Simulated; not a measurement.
# The vacancy V_Li in LiTaF6 (R-3) at charge 0, part 2 of 2

Aim: the structure, spin and electronic states of V_Li in LiTaF6 (R-3) with charge 0. The model is a cell of 64 host atoms with 1 Li taken out.

Plane-wave PAW DFT, PBEsol and r2SCAN; relaxation and single points of a defect supercell.

So far: The starting structure; Geometry, PBEsol.

### Step 2. Geometry, PBEsol (continued)

Level of this step: plane-wave PAW DFT, PBEsol; relaxation of all atoms of a defect supercell.

Relaxation path:

```
step  energy less that of the first step (eV)  largest force component (eV/Å)
   1                                   0.0000                          3.2033
   2                                  -0.8292                          1.3612
   3                                  -0.9823                          0.1416
   4                                  -0.9893                          0.0387
   5                                  -0.9904                          0.0075
```

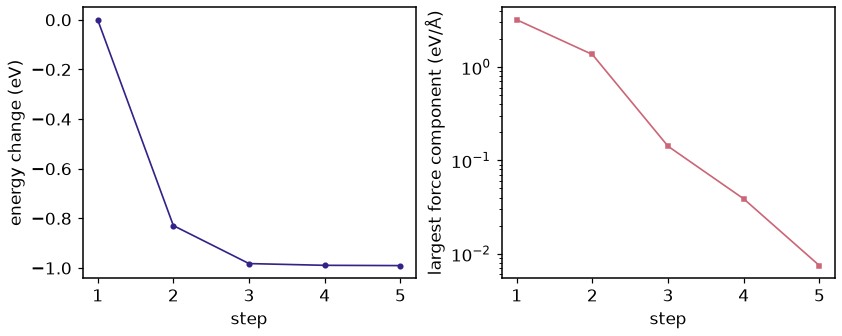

Energy and largest force along the relaxation.

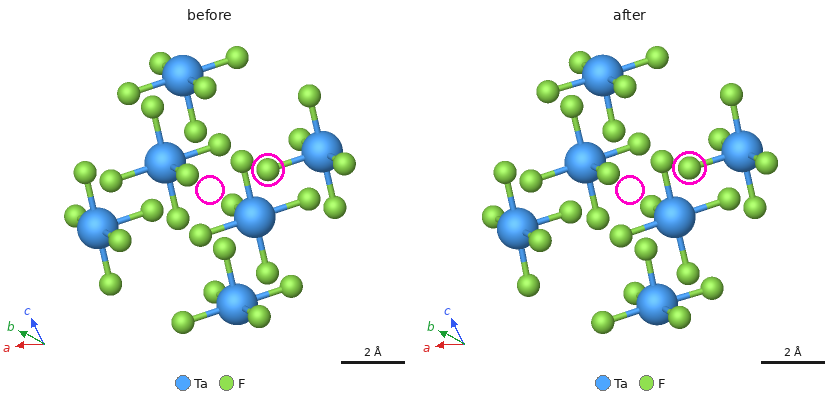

Before and after: the atoms that start within 5 Å of the centre. F31, which moves most, is ringed if it is among them. A ring with no atom in it marks the empty centre.

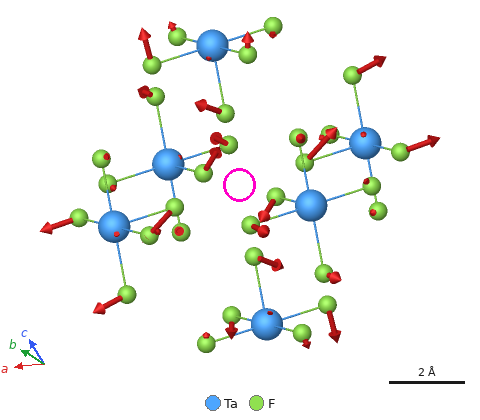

Displacements in the relaxation from the typed sites near the centre, exaggerated, the mean shift taken out; the longest in the cell stands for 0.09 Å. A ring marks the centre wherever it is empty.

The atoms that moved most (Å, from the sites as typed, ahead of the random displacement, the mean shift of all atoms taken out):

```
atom      dx      dy      dz  length
 F31  -0.080  -0.033  -0.024   0.090
 F28   0.080   0.033   0.023   0.090
 F26   0.013  -0.070   0.002   0.071
 F29  -0.014   0.069  -0.002   0.071
 F58  -0.008  -0.055  -0.042   0.069
  F8  -0.047   0.035  -0.036   0.069
 F51   0.001   0.062   0.030   0.069
  F5   0.046  -0.035   0.035   0.068
```

The largest force component ends at 0.0075 eV/Å, within the tolerance of 0.02 eV/Å. The energy fell by 0.99 eV, counted from the randomly displaced start.

The atoms nearest to the centre after the run:

```
atom  distance (Å)
 F26         2.061
 F30         2.067
 F31         2.067
 F27         2.069
 F28         2.078
 F29         2.080
Ta49         3.924
Ta18         3.927
Ta57         3.930
 Ta2         3.932
Ta41         3.939
Ta10         3.943
```

### Step 3. Single point on the relaxed structure

The relaxed structure is kept and the sampling changed to a 2×2×2 shifted mesh. This run also reports how far each state near the gap is spread, and the spin density at the nuclei.

The sampling is now a 2×2×2 shifted mesh.

Input file q0_M1.point/input.yaml:

```yaml
crystal:
  checkpoint: "../q0_M1.relax.run"
  host: checkpoint
basis:
  ecutwfc: 420
  xc_grid: 2
hamiltonian:
  xc: pbesol
kpoints:
  mp_grid: { grid: [2, 2, 2], shift: [0.5, 0.5, 0.5] }
magnetization:
  spin_polarized: true
  initial_magnetization: 1
  spin_locking: { lock_magnetization: hard }
scf:
  occupations: { method: fermi_dirac, width: 0.01 }
  max_iter: 100
output:
  forces: true
  eigenvalues: true
  charged_corrections:
    epsilon: 2.05
    static_epsilon: 6.02
    defect_position: [0.25, 0.75, 0.75]
  eigenstates: { localisation: true }
  populations: true
  efg: {}
checkpoint:
  read: "../q0_M1.relax.run"
  write: "../q0_M1.point.run"
  compress: false
  write_wavefunctions: false
  write_every: 100000
```

On the command line:

```
dft run input.yaml --threads 4 --pin off --max-ram 6594MiB --backend cpu --events-out ev --progress --plain --runs-dir out
```

Numbers of over 12 decimals in the logs are rounded to 6 here.

The program printed:

```text
[...]
crystal.checkpoint: the structure is that of <dir>, a `relax` run, at its step 5: its result, under pbesol at a charge of 0 e; 63 atoms read, 0 with a starting moment; crystal.structure_sha256 for this input is
Ta: output.efg is read without spin–orbit coupling, which moves field gradients at and beside such atoms by some per cent and up to a factor of two; PAW files take it under magnetization.noncollinear and magnetization.spin_orbit
[...]
Crystal: 63 atoms, lattice volume = 974.976 Å³
Basis set: ecut = 420 eV, 19063 PW (Γ), exchange–correlation on 150×150×150 points (8 copies of the dense FFT grid, shifted against one another)
Bands: 294, of which v1, the nominal top of the filled ones, is band 231 counted from 1 (230 counted from 0)
Symmetry: 1 space group operations
[...]
k-points: 4 of 8 (time reversal used)
[...]
Stability of the state it starts from, as read at its close in the collinear treatment: not read negative (Ritz values of 1 − χ₀K, real part plus size of imaginary part, from 0.96 to 0.98, by its mixing steps under no symmetry); [...]
Starting moments: Σ|m| = 1 μB on 63 of 63 sites; this step starts from the density that it was given
[...]
iter 1 solved again at ethr=3.21e-6 eV; its pass at ethr=3.10e-3 eV (dr2=1.48e-2 eV) is discarded
[...]
SCF iter  14: F=-118360.147677 eV  HF=-118360.147677 eV  |F-HF|=8.15e-10  |Δ(HF+E_count)|=   1.66e-9  Δρ=3.73e-7 (↑1.86e-7 ↓3.73e-7)  dr2=2.45e-9  dr2_m=3.09e-10  M=1.000 μB ∫|m|=1.142 μB  ethr=2.12e-12  ⟨swp⟩=2.0  Hψ=3844  notcnv=0
SCF 1 converged in 14 iterations: F = -118360.147677 eV  dr2 = 2.45e-9
[...]
SCF converged after 14 iterations
[...]
Magnetization: 1.0000 μB (231.0000 up, 230.0000 down)
Absolute magnetization: 1.1426 μB (∫|ρ↑−ρ↓|, with the PAW one-centre terms)
[...]
Per-site moments (μB) at R_I (Å): [(-0.000111082, 0.834577), (-0.00307852, 0.770183), (0.018926, 0.788122), [... 60 left out ...]
Free energy (F): -118360.147677 eV
[...]
Internal energy: -118360.138101 eV  (E = F + TS)
E sigma→0 (E₀):  -118360.142889 eV
Entropy (-TS):   -0.009576 eV (-0.152 meV/atom)
Fermi energy:    -1.061224 (↑ 2.058030, ↓ -1.061243) eV
[...]
--- Forces (eV/Å), atoms counted from 1 ---
  atom   1  Li     0.00036337     0.00041146    -0.00049123
  atom   2  Ta     0.00278682     0.00651369     0.00344937
  [... 15 atoms left out ...]
  atom  18  Ta     0.00022129    -0.00393170    -0.01221805
  [... 7 atoms left out ...]
  atom  26  F      0.00069726     0.00301307    -0.00193637
  atom  27  F     -0.00065018     0.00157153    -0.00404385
  atom  28  F     -0.00157020    -0.00955798    -0.00832258
  atom  29  F     -0.00025969    -0.00289282     0.00204539
  atom  30  F     -0.00009547    -0.00263742     0.00335971
  atom  31  F      0.00188107     0.01099768     0.00818839
  [... 17 atoms left out ...]
  atom  49  Ta     0.00028426    -0.00132978    -0.00095008
  [... 7 atoms left out ...]
  atom  57  Ta    -0.00329225    -0.00411434    -0.00110831
  [... 6 atoms left out ...]
  max |Σ_I F_I| component: 1.06e-5 eV/Å
--- PAW observables at the nuclei: V_zz in 10²¹ V/m², potentials from the cell's mean, atoms counted from 1 ---
  [... 2 lines on atoms farther from the defect left out ...]
  atom   2  Ta V_zz =    -7.402045   η = 0.0304   by run symmetry: allowed
            electrostatic potential = -14478.009138 V   contact ρ = 8144227.528679 e/Å³   contact ρ_s (e/Å³): all electrons -0.169789, valence -0.173040
  [... 30 lines on atoms farther from the defect left out ...]
  atom  18  Ta V_zz =    -7.510430   η = 0.0382   by run symmetry: allowed
[...]
atom  26  F  V_zz =    +1.051928   η = 0.1054   by run symmetry: allowed
[...]
atom  27  F  V_zz =    +1.042673   η = 0.0795   by run symmetry: allowed
[...]
atom  28  F  V_zz =    +1.055905   η = 0.1031   by run symmetry: allowed
[...]
atom  29  F  V_zz =    +1.052793   η = 0.1065   by run symmetry: allowed
[...]
atom  30  F  V_zz =    +1.045257   η = 0.0796   by run symmetry: allowed
[...]
atom  31  F  V_zz =    +1.056563   η = 0.1034   by run symmetry: allowed
[...]
atom  49  Ta V_zz =    -7.343937   η = 0.0463   by run symmetry: allowed
[...]
atom  57  Ta V_zz =    -7.400759   η = 0.0345   by run symmetry: allowed
[...]
--- Band table (eV; the first three rows and the last of 8) ---
[...]
[... further k-points left out ...]
--- Löwdin populations: 63 sites ---
  site symbol       q [e]    m [muB]
     0     Li      2.2407    -0.0003
     1     Ta     10.9240    -0.0109
  [... 15 atoms left out ...]
    17     Ta     10.9240    -0.0108
  [... 7 atoms left out ...]
    25      F      7.3382     0.0536
    26      F      7.3381     0.0540
    27      F      7.3383     0.0529
    28      F      7.3383     0.0536
    29      F      7.3381     0.0539
    30      F      7.3383     0.0528
  [... 17 atoms left out ...]
    48     Ta     10.9240    -0.0109
  [... 7 atoms left out ...]
    56     Ta     10.9240    -0.0109
  [... 6 atoms left out ...]
  spilling = 0.003803 (of n_electrons = 461.000000)
```

Run time: 3.7 min. Hardware: 4 threads of Arm Neoverse V2, shared host; peak memory 5.4 GiB; 14 min of CPU time.

In the SCF lines HF is the Harris–Foulkes energy and dr2 the Hartree energy of the density residual, in eV; the loop may stop once dr2 is under the threshold and the program's other checks hold. Hψ counts applications of the Hamiltonian.

Under PBEsol at a 2×2×2 shifted mesh the largest force component on this structure is 0.01 eV/Å.

States next to the filling edge at the first k-point, on the run's own zero (eigenstates.tsv). The participation number counts the atoms that a state is spread over, of 63; bands count from 0.

```
spin  band  energy (eV)  occupation  participation  largest share on  share
down   225       -1.161        1.00           24.1               F47   0.07
down   226       -1.160        1.00           28.6                F7   0.06
down   227       -1.156        1.00           29.4               F59   0.05
down   228       -1.056        0.37           26.1               F27   0.07
down   229       -1.056        0.36           20.9               F28   0.07
down   230       -1.053        0.30           27.7               F27   0.06
down   231        5.250        0.00           16.3              Ta25   0.14
down   232        5.258        0.00           13.5              Ta25   0.14
down   233        5.259        0.00           12.7              Ta25   0.15
down   234        5.278        0.00           16.6              Ta57   0.10
down   235        5.335        0.00            9.8              Ta33   0.21
  up   225       -1.171        1.00           23.4               F47   0.07
  up   226       -1.170        1.00           28.2                F7   0.06
  up   227       -1.166        1.00           28.8               F59   0.05
  up   228       -1.142        1.00           24.0               F27   0.07
  up   229       -1.141        1.00           25.2               F28   0.07
  up   230       -1.137        1.00           32.6               F28   0.05
  up   231        5.251        0.00           16.3              Ta25   0.14
  up   232        5.258        0.00           13.5              Ta25   0.14
  up   233        5.260        0.00           12.7              Ta25   0.15
  up   234        5.278        0.00           16.6              Ta57   0.10
  up   235        5.335        0.00            9.9              Ta33   0.21
```

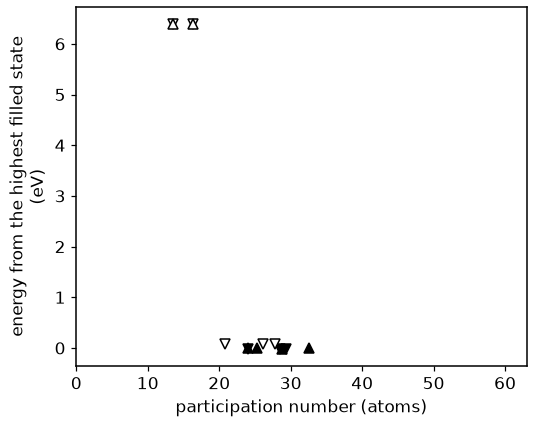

States next to the filling edge at the first k-point: energy against spread. Filled marks are occupied, open marks empty; triangles up and down are the spins.

Valence electrons by atom (Löwdin), nearest atoms first, with the excess over far atoms of the same element, which can also hold differences between inequivalent host sites (the log counts sites from 0):

```
atom  distance from the centre (Å)  electrons  excess
 F26                          2.06      7.338  -0.097
 F30                          2.07      7.338  -0.097
 F31                          2.07      7.338  -0.097
 F27                          2.07      7.338  -0.097
 F28                          2.08      7.338  -0.097
 F29                          2.08      7.338  -0.097
Ta49                          3.92     10.924   0.002
Ta18                          3.93     10.924   0.002
```

The largest moments in the atoms' spheres: F27 0.05, F30 0.05, F29 0.05, F26 0.05, F28 0.05, F31 0.05 μB.

Isotropic hyperfine couplings from the contact spin densities (Fermi contact term with core polarisation, no dipolar part), the largest:

```
atom  isotope  distance from the centre (Å)  contact spin density (e/Å³)  A (MHz)
 Ta2    181Ta                          3.93                       -0.170    -13.6
Ta57    181Ta                          3.93                       -0.170    -13.6
Ta10    181Ta                          3.94                       -0.169    -13.6
Ta49    181Ta                          3.92                       -0.169    -13.6
Ta18    181Ta                          3.93                       -0.168    -13.5
Ta41    181Ta                          3.94                       -0.168    -13.5
 F37      19F                          5.85                      0.00610      3.8
 F36      19F                          5.85                      0.00610      3.8
 F34      19F                          5.87                      0.00609      3.8
 F39      19F                          5.87                      0.00607      3.8
```

### Step 4. Single point on the relaxed structure, r2SCAN

r2SCAN on the same structure is run to see how far the result rests on the functional, though not on the errors that semilocal functionals share; the sampling changes too, to the zone centre alone, so differences hold both changes.

The sampling is now the zone centre alone.

Input file q0_M1.r2scan/input.yaml:

```yaml
crystal:
  checkpoint: "../q0_M1.relax.run"
  host: checkpoint
basis:
  ecutwfc: 500
  xc_grid: 2
hamiltonian:
  xc: r2scan
kpoints:
  mp_grid: { grid: [1, 1, 1] }
magnetization:
  spin_polarized: true
  initial_magnetization: 1
  spin_locking: { lock_magnetization: hard }
scf:
  occupations: { method: fermi_dirac, width: 0.01 }
  max_iter: 100
output:
  forces: true
  eigenvalues: true
  charged_corrections:
    epsilon: 2.05
    static_epsilon: 6.02
    defect_position: [0.25, 0.75, 0.75]
checkpoint:
  write: "../q0_M1.r2scan.run"
  compress: false
  write_wavefunctions: false
  write_every: 100000
```

The program printed:

```text
[...]
Warning: This run holds its total moment fixed (magnetization.spin_locking.lock_magnetization: hard) and mixes its density by anderson or broyden (scf.mixing.algorithm, typed or taken by auto). [...]
[...]
Crystal: 63 atoms, lattice volume = 974.976 Å³
Basis set: ecut = 500 eV, 24741 PW (Γ), exchange–correlation on 180×180×180 points (8 copies of the dense FFT grid, shifted against one another)
Bands: 294, of which v1, the nominal top of the filled ones, is band 231 counted from 1 (230 counted from 0)
Symmetry: 1 space group operations
[...]
k-points: 1
[...]
Starting moments: Σ|m| = 1 μB on 63 of 63 sites
[...]
Internal energy: -119933.975560 eV  (E = F + TS)
E sigma→0 (E₀):  -119933.984964 eV
Entropy (-TS):   -0.018809 eV (-0.299 meV/atom)
Fermi energy:    -1.542901 (↑ 1.805010, ↓ -1.542901) eV
[...]
--- Forces (eV/Å), atoms counted from 1 ---
  atom   1  Li     0.00050669     0.00070583    -0.00028794
  atom   2  Ta     0.01206091     0.01084278    -0.00607510
  [... 15 atoms left out ...]
  atom  18  Ta     0.00117968     0.00782737    -0.00282442
  [... 7 atoms left out ...]
  atom  26  F      0.01490972    -0.00823572     0.01086188
  atom  27  F     -0.01699449    -0.00496442     0.00987075
  atom  28  F      0.00194682     0.00885970     0.00551800
  atom  29  F     -0.01439938     0.00828328    -0.01062978
  atom  30  F      0.01637461     0.00368046    -0.01049096
  atom  31  F     -0.00154315    -0.00737563    -0.00547831
  [... 17 atoms left out ...]
  atom  49  Ta    -0.00843123     0.00593312    -0.00968242
  [... 7 atoms left out ...]
  atom  57  Ta    -0.01276865    -0.00857524     0.00837654
  [... 6 atoms left out ...]
  max |Σ_I F_I| component: 8.06e-4 eV/Å
--- Band table (eV) ---
[...]
[key lines of the parts left out:]
SCF converged after 18 iterations
Magnetization: 1.0000 μB (231.0000 up, 230.0000 down)
Free energy (F): -119933.994369 eV
```

Run time: 74 s. Hardware: 4 threads; peak memory 2.9 GiB; 4.8 min of CPU time.

Under r2SCAN at the zone centre alone the largest force component on this structure is 0.02 eV/Å. Filled and empty levels lie 0.00 eV apart, against 0.00 eV under PBEsol at the same k-points.

The largest moments in the atoms' spheres: F27 0.05, F30 0.05, F29 0.05, F26 0.05, F28 0.05, F31 0.05 μB.

From the caveats of place-levels on the PBEsol run of this state at a 2×2×2 shifted mesh, each cut to its opening words:

- charge 0 (1 μB): its alignment with the host at atomic sites is doubtful: the mean over the far sites moves by +0.0645 eV from their farther parts to their nearer, more than [...]

### Step 5. Outcome

| Quantity | Value |
| --- | --- |
| charge | 0 |
| total moment | 1.00 μB, locked in the input |
| energy gained in the first finished relaxation of this state as set up | 0.99 eV, from the randomly displaced start |
| largest displacement from the ideal sites (PBEsol) | 0.09 Å |
| atoms nearest to the centre (PBEsol) | F 2.06, F 2.07, F 2.07, F 2.07, F 2.08, F 2.08 Å |
| states at the filling edge | filled in part |
| largest moment in an atom's sphere | 0.05 μB on F27; 5 others come within a tenth of that |
| largest moment in an atom's sphere | 0.05 μB on F27; 5 others come within a tenth of that |

What this shows: At charge 0 the cell relaxes by 0.99 eV from its start (a figure that depends in part on that start) in its first finished relaxation; after the last one (PBEsol) atoms stand up to 0.09 Å from the ideal sites. place-levels (PBEsol) holds charge 0 at 1 μB, and puts (+1/0) at 0.00 eV (with band filling) and (0/−1) at 0.42 eV above the valence top, with a gap of 6.35 eV. The energy fell by 0.990 eV from the randomly displaced start; against the sites as typed, F31 ends farthest off, by 0.09 Å, once the mean shift is taken out. Under PBEsol at a 2×2×2 shifted mesh, some levels at the filling edge are filled in part, under a smearing of 0.01 eV. Under PBEsol the spin or a carrier reads as spread out; as far as it is, those hyperfine couplings shrink as the cell grows and aren't those of a centre alone. What this leaves open: PBEsol makes the gap too small and tends to spread out bound carriers; spin–orbit coupling, which can matter with heavy atoms, is left out.

[Logs are printed without paths, hosts, clocks, repeated set-up lines and the standing remarks that a program may print on its own settings, such as how far it seeks lower states.]

[Hosts, paths, dates, database ids (printed as entryN), source tags and the programs' standing remarks are cut or masked in the printed files.]

[A defect's name tells the site on which it was built; relaxed atoms can leave that site.]

[For some hosts the program warned that the k-mesh of the response run may be too coarse for force constants and the static dielectric constant; such warnings are not shown here.]
